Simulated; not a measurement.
# CH₉BrInSbSiSn: single points with varied inputs

Aim: run CH₉BrInSbSiSn under a spread of inputs, and see what each costs and gives.

The runs use an electronic-structure code, Gaussian basis; the settings change from run to run.

## 1. The molecule

An earlier PBE0-D4 in a triple-zeta def2 set relaxation fixed the geometry. In, Sn, Sb take a core potential in def2 sets; no spin-orbit term is included.

SMILES `Br[SiH2][CH]([InH2])[SnH2][SbH2]`, 15 atoms, charge 0, spin multiplicity 1.

Atoms are counted from 1 here; the program's logs count them from 0.

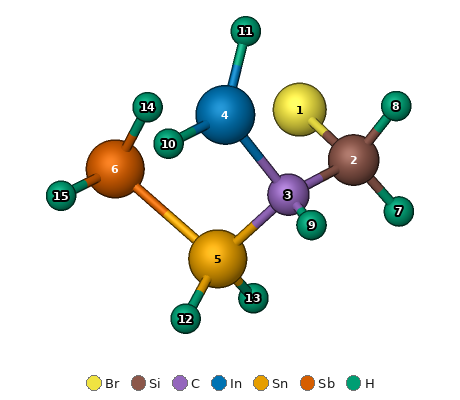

The geometry (bromine yellow, silicon brown, carbon purple, indium blue, tin amber, antimony orange, hydrogen teal); atoms are numbered from 1 in the order of the file.

Coordinates:

```xyz
15
CH9BrInSbSiSn
Br   -1.6114   -2.0983    1.0014
Si    0.6256   -1.8554    1.0747
C     1.0297   -0.2632    0.2714
In    0.5214   -0.2444   -1.8695
Sn   -0.0791    1.3719    1.1158
Sb   -2.4425    1.4619   -0.4158
H     0.9734   -1.9389    2.5178
H     1.1792   -3.0448    0.3772
H     2.0953   -0.0302    0.3788
H     1.0292    1.1664   -2.7176
H    -0.0694   -1.6929   -2.5827
H     0.8120    2.8228    0.9558
H    -0.4740    1.1226    2.7628
H    -1.7060    0.4030   -1.5754
H    -1.8833    2.8195   -1.2948
```

## 2. B2GP-PLYP/def2-mTZVPP

Options: high accuracy, the search for lower states set to off.

Input file in.yaml:

```yaml
crystal:
  periodic: [false, false, false]
  atoms:
    - {symbol: Br, position_ang: [-1.611429, -2.098312, 1.001446]}
    - {symbol: Si, position_ang: [0.625586, -1.855375, 1.074716]}
    - {symbol: C, position_ang: [1.029661, -0.263241, 0.271382]}
    - {symbol: In, position_ang: [0.521378, -0.244366, -1.869485]}
    - {symbol: Sn, position_ang: [-0.079059, 1.371934, 1.115767]}
    - {symbol: Sb, position_ang: [-2.442536, 1.461915, -0.415824]}
    - {symbol: H, position_ang: [0.973384, -1.938896, 2.517848]}
    - {symbol: H, position_ang: [1.179174, -3.044804, 0.377224]}
    - {symbol: H, position_ang: [2.095340, -0.030223, 0.378809]}
    - {symbol: H, position_ang: [1.029195, 1.166401, -2.717609]}
    - {symbol: H, position_ang: [-0.069399, -1.692903, -2.582663]}
    - {symbol: H, position_ang: [0.812028, 2.822754, 0.955802]}
    - {symbol: H, position_ang: [-0.474024, 1.122599, 2.762779]}
    - {symbol: H, position_ang: [-1.706023, 0.403017, -1.575383]}
    - {symbol: H, position_ang: [-1.883286, 2.819500, -1.294818]}
basis:
  gaussian: {orbitals: def2-mTZVPP}
hamiltonian: {xc: {name: B2GP-PLYP}}
accuracy: high
scf: {lower_state_search: off}
output: {forces: true}
```

Launch:

```bash
dft run in.yaml --threads 4 --pin off --events-out ev --progress --plain --max-ram 66560MiB --backend cpu
```

The program printed, cut to the lines that bear on the results:

```text
Functional definition: B2GP-PLYP
  name "B2GP-PLYP"
  cite "Karton, Tarnopolsky, Lamère, Schatz & Martin, J. Phys. Chem. A 112, 12868 (2008) doi:10.1021/jp801805p"
  cite "Becke, Phys. Rev. A 38, 3098 (1988) doi:10.1103/PhysRevA.38.3098"
  cite "Lee, Yang & Parr, Phys. Rev. B 37, 785 (1988) doi:10.1103/PhysRevB.37.785"
[...]
5178 factors; integrals over basis functions are off by at most 4.4e-8 eV
[...]
mean field -96592.18012469 eV, -3549.6971470512 hartree, gradient 7.7e-8 eV, S^2 0.000000; 0 other end points of the search recorded, 0 dependent functions left out
27 core orbitals not correlated: weight in the atoms' cores, before any rotation towards them, 1.000 or more for the frozen orbitals, at most 0.000 for the correlated occupied ones
reference -96592.18015135 eV, -3549.6971480309 hartree; 38, 38 occupied and 170, 170 virtual orbitals, 5178 factors
second order -29.45835342 eV of doubles, -0.00000000 eV of singles
[...]
Total energy: -96602.78515858 eV, -3550.0868748583 hartree
Atom 0 at    -1.611429    -2.098312     1.001446 Å, force    -0.250947    -0.075986     0.013537 eV/Å
Atom 1 at     0.625586    -1.855375     1.074716 Å, force     0.426857    -0.305177     0.183008 eV/Å
Atom 2 at     1.029661    -0.263241     0.271382 Å, force     0.119517    -0.031616     0.035405 eV/Å
Atom 3 at     0.521378    -0.244366    -1.869485 Å, force     0.065332    -0.050473    -0.233444 eV/Å
Atom 4 at    -0.079059     1.371934     1.115767 Å, force     0.070130     0.246368     0.261501 eV/Å
Atom 5 at    -2.442536     1.461915    -0.415824 Å, force    -0.071912     0.097355    -0.221355 eV/Å
Atom 6 at     0.973384    -1.938896     2.517848 Å, force    -0.052822     0.007805    -0.227294 eV/Å
Atom 7 at     1.179174    -3.044804     0.377224 Å, force    -0.086400     0.184079     0.118894 eV/Å
Atom 8 at     2.095340    -0.030223     0.378809 Å, force    -0.066734    -0.035219    -0.000393 eV/Å
Atom 9 at     1.029195     1.166401    -2.717609 Å, force    -0.004343    -0.018203    -0.013251 eV/Å
Atom 10 at    -0.069399    -1.692903    -2.582663 Å, force     0.016911     0.016214    -0.016396 eV/Å
Atom 11 at     0.812028     2.822754     0.955802 Å, force    -0.055455    -0.073208     0.022744 eV/Å
Atom 12 at    -0.474024     1.122599     2.762779 Å, force     0.021476     0.033915    -0.088488 eV/Å
Atom 13 at    -1.706023     0.403017    -1.575383 Å, force    -0.071604     0.104463     0.103046 eV/Å
Atom 14 at    -1.883286     2.819500    -1.294818 Å, force    -0.060005    -0.100317     0.062484 eV/Å
Dipole moment:     0.230738     0.307844     0.066198 e Å
Checks for a lower state left out: starts, cluster_reference, orbital_swaps, neighbouring_geometries, increment
```

Run time: 1.8 min. Hardware: 4 threads of AMD EPYC 7R13, shared host; peak memory 2.6 GiB.

Largest force 0.556 eV/Å, dipole 1.88 D.

## 3. B3LYP5/def2-SVPD

Edit in.yaml of step 2 so:

```diff
@@ -19,6 +19,4 @@
 basis:
-  gaussian: {orbitals: def2-mTZVPP}
-hamiltonian: {xc: {name: B2GP-PLYP}}
-accuracy: high
-scf: {lower_state_search: off}
+  gaussian: {orbitals: def2-SVPD}
+hamiltonian: {xc: {name: B3LYP5}}
 output: {forces: true}
```

The command is unchanged.

The program printed, cut to the lines that bear on the results:

```text
Functional definition: B3LYP5
  name "B3LYP5"
  cite "Stephens, Devlin, Chabalowski & Frisch, J. Phys. Chem. 98, 11623 (1994) doi:10.1021/j100096a001"
  cite "Becke, Phys. Rev. A 38, 3098 (1988) doi:10.1103/PhysRevA.38.3098"
  cite "Lee, Yang & Parr, Phys. Rev. B 37, 785 (1988) doi:10.1103/PhysRevB.37.785"
  cite "Vosko, Wilk & Nusair, Can. J. Phys. 58, 1200 (1980) doi:10.1139/p80-159"
[...]
2804 factors; integrals over basis functions are off by at most 1.3e-3 eV
[...]
mean field -96632.96293075 eV, -3551.1958875301 hartree, gradient 1.9e-5 eV, S^2 0.000000; 0 other end points of the search recorded, 0 dependent functions left out
[...]
reference -96632.96330565 eV, -3551.1959013076 hartree; 65, 65 occupied and 188, 188 virtual orbitals, 2804 factors
Total energy: -96632.96330565 eV, -3551.1959013076 hartree
[...]
Atom 5 at    -2.442536     1.461915    -0.415824 Å, force    -0.461116     0.048948     0.064360 eV/Å
Atom 6 at     0.973384    -1.938896     2.517848 Å, force     0.025583    -0.013098     0.089056 eV/Å
Atom 7 at     1.179174    -3.044804     0.377224 Å, force     0.034220    -0.079684    -0.031729 eV/Å
Atom 8 at     2.095340    -0.030223     0.378809 Å, force     0.257432     0.028996     0.024633 eV/Å
Atom 9 at     1.029195     1.166401    -2.717609 Å, force     0.043204     0.112033    -0.094335 eV/Å
Atom 10 at    -0.069399    -1.692903    -2.582663 Å, force    -0.041612    -0.124038    -0.085177 eV/Å
Atom 11 at     0.812028     2.822754     0.955802 Å, force     0.096556     0.154790    -0.001371 eV/Å
Atom 12 at    -0.474024     1.122599     2.762779 Å, force    -0.029477    -0.007765     0.172953 eV/Å
Atom 13 at    -1.706023     0.403017    -1.575383 Å, force     0.052850    -0.076476    -0.114670 eV/Å
Atom 14 at    -1.883286     2.819500    -1.294818 Å, force     0.038319     0.175841    -0.112722 eV/Å
Dipole moment:     0.176302     0.287547     0.068980 e Å
```

Run time: 15 s. Hardware: 4 threads of AMD EPYC 7R13, shared host; peak memory 1.4 GiB.

Largest force 0.547 eV/Å, dipole 1.65 D.

## 4. wPBEh/def2-TZVPD

This run has unrestricted orbitals.

Edit in.yaml of step 3 so:

```diff
@@ -19,4 +19,4 @@
 basis:
-  gaussian: {orbitals: def2-SVPD}
-hamiltonian: {xc: {name: B3LYP5}}
-output: {forces: true}
+  gaussian: {orbitals: def2-TZVPD}
+magnetization: {spin_polarized: true, initial_magnetization: 0}
+hamiltonian: {xc: {name: wPBEh}}
```

Launch:

```bash
dft run in.yaml --threads 4 --pin off --events-out ev --progress --plain --max-ram 66560MiB --backend cuda --devices 0, --max-vram 37GiB
```

The program printed, cut to the lines that bear on the results:

```text
Functional definition: wPBEh
  name "wPBEh"
  cite "Heyd, Scuseria & Ernzerhof, J. Chem. Phys. 118, 8207 (2003) doi:10.1063/1.1564060"
  cite "Krukau, Vydrov, Izmaylov & Scuseria, J. Chem. Phys. 125, 224106 (2006) doi:10.1063/1.2404663"
  cite "Heyd & Scuseria, J. Chem. Phys. 120, 7274 (2004) doi:10.1063/1.1668634"
  cite "Ernzerhof & Perdew, J. Chem. Phys. 109, 3313 (1998) doi:10.1063/1.476928"
  cite "Perdew, Burke & Ernzerhof, Phys. Rev. Lett. 77, 3865 (1996) doi:10.1103/PhysRevLett.77.3865"
  parent pbe
[...]
2885 factors; their error is unknown
269 factors; integrals over basis functions are off by at most 9.6e-7 eV
[...]
mean field -96639.67150884 eV, -3551.4424232277 hartree, gradient 2.7e-5 eV, S^2 0.000000; 0 other end points of the search recorded, 0 dependent functions left out
reference -96639.67159657 eV, -3551.4424264517 hartree; 65, 65 occupied and 321, 321 virtual orbitals, 2885 factors
Total energy: -96639.67159657 eV, -3551.4424264517 hartree
```

Run time: 6.5 s. Hardware: 1 × H100 (card shared with other runs) with 4 threads of AMD EPYC 7R13, shared host.

⟨S²⟩ 0.000.

## 5. BHLYP/def2-TZVPD

Set apart from the defaults: atoms shaken by 0.15 Å, relativity set to none, the search for lower states set to off.

Input file in.yaml:

```yaml
crystal:
  periodic: [false, false, false]
  atoms:
    - {symbol: Br, position_ang: [-1.703631, -2.003726, 1.134763]}
    - {symbol: Si, position_ang: [0.682081, -1.783137, 1.085039]}
    - {symbol: C, position_ang: [0.925585, 0.039901, 0.121855]}
    - {symbol: In, position_ang: [0.708235, -0.342485, -1.946967]}
    - {symbol: Sn, position_ang: [-0.185181, 1.396487, 0.856174]}
    - {symbol: Sb, position_ang: [-2.235933, 1.621961, -0.545360]}
    - {symbol: H, position_ang: [0.833984, -1.657663, 2.360606]}
    - {symbol: H, position_ang: [1.129134, -2.888654, 0.684927]}
    - {symbol: H, position_ang: [2.105878, 0.048492, 0.456707]}
    - {symbol: H, position_ang: [1.106762, 1.314517, -2.704562]}
    - {symbol: H, position_ang: [-0.072966, -1.790240, -2.915740]}
    - {symbol: H, position_ang: [0.934691, 2.864761, 0.853659]}
    - {symbol: H, position_ang: [-0.394208, 1.280964, 2.828689]}
    - {symbol: H, position_ang: [-1.698231, 0.491971, -1.411708]}
    - {symbol: H, position_ang: [-1.763588, 2.783795, -1.350505]}
basis:
  gaussian: {orbitals: def2-TZVPD}
hamiltonian: {xc: {name: BHLYP}, pseudopotentials: {relativity: none}}
scf: {lower_state_search: off}
output: {forces: true}
```

Launched as before.

The program printed, cut to the lines that bear on the results:

```text
Functional definition: BHLYP
  name "BHLYP"
  cite "Becke, J. Chem. Phys. 98, 1372 (1993) doi:10.1063/1.464304"
  cite "Becke, Phys. Rev. A 38, 3098 (1988) doi:10.1103/PhysRevA.38.3098"
  cite "Lee, Yang & Parr, Phys. Rev. B 37, 785 (1988) doi:10.1103/PhysRevB.37.785"
[...]
3102 factors; their error is unknown
[...]
mean field -96640.05926273 eV, -3551.4566729204 hartree, gradient 7.2e-6 eV, S^2 0.000000; 0 other end points of the search recorded, 0 dependent functions left out
[...]
reference -96640.05954047 eV, -3551.4566831271 hartree; 65, 65 occupied and 321, 321 virtual orbitals, 3102 factors
Total energy: -96640.05954047 eV, -3551.4566831271 hartree
Atom 0 at    -1.703631    -2.003726     1.134763 Å, force     1.146944    -0.125627    -0.228910 eV/Å
Atom 1 at     0.682081    -1.783137     1.085039 Å, force    -5.130885     7.445559    -2.959924 eV/Å
[...]
Atom 7 at     1.129134    -2.888654     0.684927 Å, force     2.511423    -5.492890    -2.601504 eV/Å
Atom 8 at     2.105878     0.048492     0.456707 Å, force    -2.854979     0.649194    -1.138814 eV/Å
Atom 9 at     1.106762     1.314517    -2.704562 Å, force    -0.171835    -1.234488     0.129002 eV/Å
Atom 10 at    -0.072966    -1.790240    -2.915740 Å, force     0.917773     1.255187     0.991807 eV/Å
Atom 11 at     0.934691     2.864761     0.853659 Å, force    -1.005122    -0.905362    -0.100554 eV/Å
Atom 12 at    -0.394208     1.280964     2.828689 Å, force     0.060846    -0.057307    -2.261372 eV/Å
Atom 13 at    -1.698231     0.491971    -1.411708 Å, force     1.319388    -2.755099    -2.495526 eV/Å
Atom 14 at    -1.763588     2.783795    -1.350505 Å, force     1.673485     3.586760    -2.710117 eV/Å
Dipole moment:     0.557771    -0.216776    -0.222584 e Å
Checks for a lower state left out: stability, starts, cluster_reference, orbital_swaps, neighbouring_geometries, increment
```

It took 8.5 s on 1 × H100 (card shared with other runs) with 4 threads of AMD EPYC 7R13, shared host; peak host memory 1.2 GiB.

Largest force 10.152 eV/Å, dipole 3.07 D.

## 6. wB97M-V/def2-SVPD

This run has atoms shaken by 0.15 Å, relativity set to scalar.

Input file in.yaml:

```yaml
crystal:
  periodic: [false, false, false]
  atoms:
    - {symbol: Br, position_ang: [-1.829670, -2.104431, 0.800515]}
    - {symbol: Si, position_ang: [0.694243, -1.880414, 1.210039]}
    - {symbol: C, position_ang: [0.906264, -0.513892, 0.271525]}
    - {symbol: In, position_ang: [0.669413, -0.320162, -1.764883]}
    - {symbol: Sn, position_ang: [-0.251597, 1.451661, 1.089054]}
    - {symbol: Sb, position_ang: [-2.433269, 1.537356, -0.471173]}
    - {symbol: H, position_ang: [0.993145, -1.806468, 2.425014]}
    - {symbol: H, position_ang: [1.219093, -2.983667, 0.204732]}
    - {symbol: H, position_ang: [2.241057, 0.049296, 0.173936]}
    - {symbol: H, position_ang: [0.957406, 1.099355, -2.568677]}
    - {symbol: H, position_ang: [-0.131629, -1.951912, -2.556066]}
    - {symbol: H, position_ang: [0.871898, 2.779418, 0.952698]}
    - {symbol: H, position_ang: [-0.472958, 1.111806, 2.927220]}
    - {symbol: H, position_ang: [-1.670713, 0.350669, -1.616464]}
    - {symbol: H, position_ang: [-1.978536, 2.959412, -1.142537]}
basis:
  gaussian: {orbitals: def2-SVPD}
hamiltonian: {xc: {name: wB97M-V}, pseudopotentials: {relativity: scalar}}
output: {forces: true}
```

Launch:

```bash
dft run in.yaml --threads 4 --pin off --events-out ev --progress --plain --max-ram 66560MiB --backend cpu
```

The program printed, cut to the lines that bear on the results:

```text
Functional definition: wB97M-V
  name "wB97M-V"
  cite "Mardirossian & Head-Gordon, J. Chem. Phys. 144, 214110 (2016) doi:10.1063/1.4952647"
  cite "Becke, J. Chem. Phys. 107, 8554 (1997) doi:10.1063/1.475007"
  cite "Vydrov & Van Voorhis, J. Chem. Phys. 133, 244103 (2010) doi:10.1063/1.3521275"
  # Of w^i u^j: cxij and so on, Table III.
[...]
  gx(w, u) = 1 - cx + cx01*u + cx10*w
  gss(w, u) = css00 + css04*u^4 + css10*w + css20*w^2 + css43*w^4*u^3
  gos(w, u) = cos00 + cos10*w + (cos20 + cos21*u)*w^2 + (cos60 + cos61*u)*w^6
[...]
      + integral(e_c_pw_mod_opposite_spin*gos(b97_w_opposite, b97_u_opposite)) + vv10(b, c)
2801 factors; integrals over basis functions are off by at most 1.2e-3 eV
917 factors; integrals over basis functions are off by at most 1.0e-5 eV
[...]
Atom 5 at    -2.433269     1.537356    -0.471173 Å, force    -1.120578    -1.857013    -0.242964 eV/Å
Atom 6 at     0.993145    -1.806468     2.425014 Å, force     1.384006    -0.173712     6.896943 eV/Å
Atom 7 at     1.219093    -2.983667     0.204732 Å, force    -0.435096     0.208604     1.644297 eV/Å
Atom 8 at     2.241057     0.049296     0.173936 Å, force    -3.644413    -1.891075     0.900342 eV/Å
Atom 9 at     0.957406     1.099355    -2.568677 Å, force     0.343259     0.650999    -0.437285 eV/Å
Atom 10 at    -0.131629    -1.951912    -2.556066 Å, force     0.916820     1.555411     0.554535 eV/Å
Atom 11 at     0.871898     2.779418     0.952698 Å, force    -0.345702    -0.318278    -0.004015 eV/Å
Atom 12 at    -0.472958     1.111806     2.927220 Å, force     0.054696     0.356861    -1.704964 eV/Å
Atom 13 at    -1.670713     0.350669    -1.616464 Å, force    -0.412029     1.021311     0.566647 eV/Å
Atom 14 at    -1.978536     2.959412    -1.142537 Å, force     0.547474     0.882093    -0.776870 eV/Å
Dipole moment:     0.466960     0.695111     0.174783 e Å
```

Wall time 36 s (4 threads of AMD EPYC 7R13, shared host); peak memory 2 GiB.

Largest force 9.068 eV/Å, dipole 4.11 D.

## 7. B3LYP5/def2-TZVPP

This run has unrestricted orbitals.

Input file in.yaml:

```yaml
crystal:
  periodic: [false, false, false]
  atoms:
    - {symbol: Br, position_ang: [-1.611429, -2.098312, 1.001446]}
    - {symbol: Si, position_ang: [0.625586, -1.855375, 1.074716]}
    - {symbol: C, position_ang: [1.029661, -0.263241, 0.271382]}
    - {symbol: In, position_ang: [0.521378, -0.244366, -1.869485]}
    - {symbol: Sn, position_ang: [-0.079059, 1.371934, 1.115767]}
    - {symbol: Sb, position_ang: [-2.442536, 1.461915, -0.415824]}
    - {symbol: H, position_ang: [0.973384, -1.938896, 2.517848]}
    - {symbol: H, position_ang: [1.179174, -3.044804, 0.377224]}
    - {symbol: H, position_ang: [2.095340, -0.030223, 0.378809]}
    - {symbol: H, position_ang: [1.029195, 1.166401, -2.717609]}
    - {symbol: H, position_ang: [-0.069399, -1.692903, -2.582663]}
    - {symbol: H, position_ang: [0.812028, 2.822754, 0.955802]}
    - {symbol: H, position_ang: [-0.474024, 1.122599, 2.762779]}
    - {symbol: H, position_ang: [-1.706023, 0.403017, -1.575383]}
    - {symbol: H, position_ang: [-1.883286, 2.819500, -1.294818]}
basis:
  gaussian: {orbitals: def2-TZVPP}
magnetization: {spin_polarized: true, initial_magnetization: 0}
hamiltonian: {xc: {name: B3LYP5}}
output: {forces: true}
```

Launch:

```bash
dft run in.yaml --threads 4 --pin off --events-out ev --progress --plain --max-ram 66560MiB --backend cuda --devices 0, --max-vram 37GiB
```

The program printed, cut to the lines that bear on the results:

```text
Functional definition: B3LYP5
  name "B3LYP5"
  cite "Stephens, Devlin, Chabalowski & Frisch, J. Phys. Chem. 98, 11623 (1994) doi:10.1021/j100096a001"
  cite "Becke, Phys. Rev. A 38, 3098 (1988) doi:10.1103/PhysRevA.38.3098"
  cite "Lee, Yang & Parr, Phys. Rev. B 37, 785 (1988) doi:10.1103/PhysRevB.37.785"
  cite "Vosko, Wilk & Nusair, Can. J. Phys. 58, 1200 (1980) doi:10.1139/p80-159"
[...]
2748 factors; their error is unknown
[...]
mean field -96646.17298233 eV, -3551.6813479718 hartree, gradient 3.5e-5 eV, S^2 0.000000; 0 other end points of the search recorded, 0 dependent functions left out
[...]
reference -96646.17336402 eV, -3551.6813619985 hartree; 65, 65 occupied and 332, 332 virtual orbitals, 2748 factors
Total energy: -96646.17336402 eV, -3551.6813619985 hartree
Atom 0 at    -1.611429    -2.098312     1.001446 Å, force    -0.295309    -0.161234     0.049051 eV/Å
[...]
Atom 5 at    -2.442536     1.461915    -0.415824 Å, force    -0.324920     0.078342    -0.039930 eV/Å
Atom 6 at     0.973384    -1.938896     2.517848 Å, force    -0.002541    -0.005480    -0.082832 eV/Å
Atom 7 at     1.179174    -3.044804     0.377224 Å, force    -0.017727     0.064801     0.052943 eV/Å
Atom 8 at     2.095340    -0.030223     0.378809 Å, force    -0.075694    -0.020239    -0.014586 eV/Å
Atom 9 at     1.029195     1.166401    -2.717609 Å, force     0.030258     0.051173    -0.055830 eV/Å
Atom 10 at    -0.069399    -1.692903    -2.582663 Å, force    -0.010234    -0.061038    -0.055088 eV/Å
Atom 11 at     0.812028     2.822754     0.955802 Å, force     0.054104     0.078878     0.013520 eV/Å
Atom 12 at    -0.474024     1.122599     2.762779 Å, force    -0.004548     0.008324     0.092606 eV/Å
Atom 13 at    -1.706023     0.403017    -1.575383 Å, force     0.022516    -0.014667    -0.038833 eV/Å
Atom 14 at    -1.883286     2.819500    -1.294818 Å, force     0.000677     0.079181    -0.048025 eV/Å
Dipole moment:     0.170183     0.287241     0.069494 e Å
```

It took 7 s on 1 × H100 (card shared with other runs) with 4 threads of AMD EPYC 7R13, shared host; peak host memory 1.4 GiB.

Largest force 0.380 eV/Å, dipole 1.64 D, ⟨S²⟩ 0.000.

## 8. B97M-V/def2-TZVPD

Set apart from the defaults: density fitting with def2-universal-jkfit, a point charge of 1.00 e beside it, the search for lower states set to off.

Edit in.yaml of step 7 so:

```diff
@@ -19,5 +19,5 @@
 basis:
-  gaussian: {orbitals: def2-TZVPP}
-magnetization: {spin_polarized: true, initial_magnetization: 0}
-hamiltonian: {xc: {name: B3LYP5}}
+  gaussian: {orbitals: def2-TZVPD, fitting: {mean_field: def2-universal-jkfit}, point_charges: [{charge: 1.00, position_ang: [4.627, -0.495, 0.028]}]}
+hamiltonian: {xc: {name: B97M-V}}
+scf: {lower_state_search: off}
 output: {forces: true}
```

Launched as before.

The program printed, cut to the lines that bear on the results:

```text
Functional definition: B97M-V
  name "B97M-V"
  cite "Mardirossian & Head-Gordon, J. Chem. Phys. 142, 074111 (2015) doi:10.1063/1.4907719"
  cite "Becke, J. Chem. Phys. 107, 8554 (1997) doi:10.1063/1.475007"
  cite "Vydrov & Van Voorhis, J. Chem. Phys. 133, 244103 (2010) doi:10.1063/1.3521275"
  # Of w^i u^j: cxij and so on, Table III.
[...]
  gx(w, u) = cx00 + cx01*u + cx02*u^2 + (cx10 + cx11*u)*w
  gss(w, u) = css00 + css02*u^2 + css10*w + (css32*w^3 + css42*w^4)*u^2
  gos(w, u) = cos00 + cos01*u + cos03*u^3 + cos10*w + cos32*w^3*u^2
[...]
      + integral(e_c_pw_mod_opposite_spin*gos(b97_w_opposite, b97_u_opposite)) + vv10(b, c)
[...]
1285 factors; integrals over basis functions are off by at most 6.9e-1 eV
[...]
mean field -96638.28918142 eV, -3551.3916236323 hartree, gradient 8.1e-6 eV, S^2 0.000000; 0 other end points of the search recorded, 0 dependent functions left out
[...]
Atom 7 at     1.179174    -3.044804     0.377224 Å, force     0.096954     0.057344    -0.011629 eV/Å
Atom 8 at     2.095340    -0.030223     0.378809 Å, force     1.019992     0.021820    -0.030282 eV/Å
Atom 9 at     1.029195     1.166401    -2.717609 Å, force     0.169353     0.152803    -0.009943 eV/Å
Atom 10 at    -0.069399    -1.692903    -2.582663 Å, force     0.020322    -0.142005     0.012043 eV/Å
Atom 11 at     0.812028     2.822754     0.955802 Å, force     0.134025     0.062135    -0.025700 eV/Å
Atom 12 at    -0.474024     1.122599     2.762779 Å, force     0.062500    -0.066657     0.081542 eV/Å
Atom 13 at    -1.706023     0.403017    -1.575383 Å, force     0.145468    -0.124952    -0.099391 eV/Å
Atom 14 at    -1.883286     2.819500    -1.294818 Å, force     0.017452     0.062513    -0.043060 eV/Å
Dipole moment:    -1.427521     0.549575     0.031077 e Å
Checks for a lower state left out: stability, starts, cluster_reference, orbital_swaps, neighbouring_geometries, increment
```

Run time: 6 s. Hardware: 1 × H100 (card shared with other runs) with 4 threads of AMD EPYC 7R13, shared host.

Largest force 1.021 eV/Å, dipole 7.35 D.

(Part 1 of 2 ends here.)
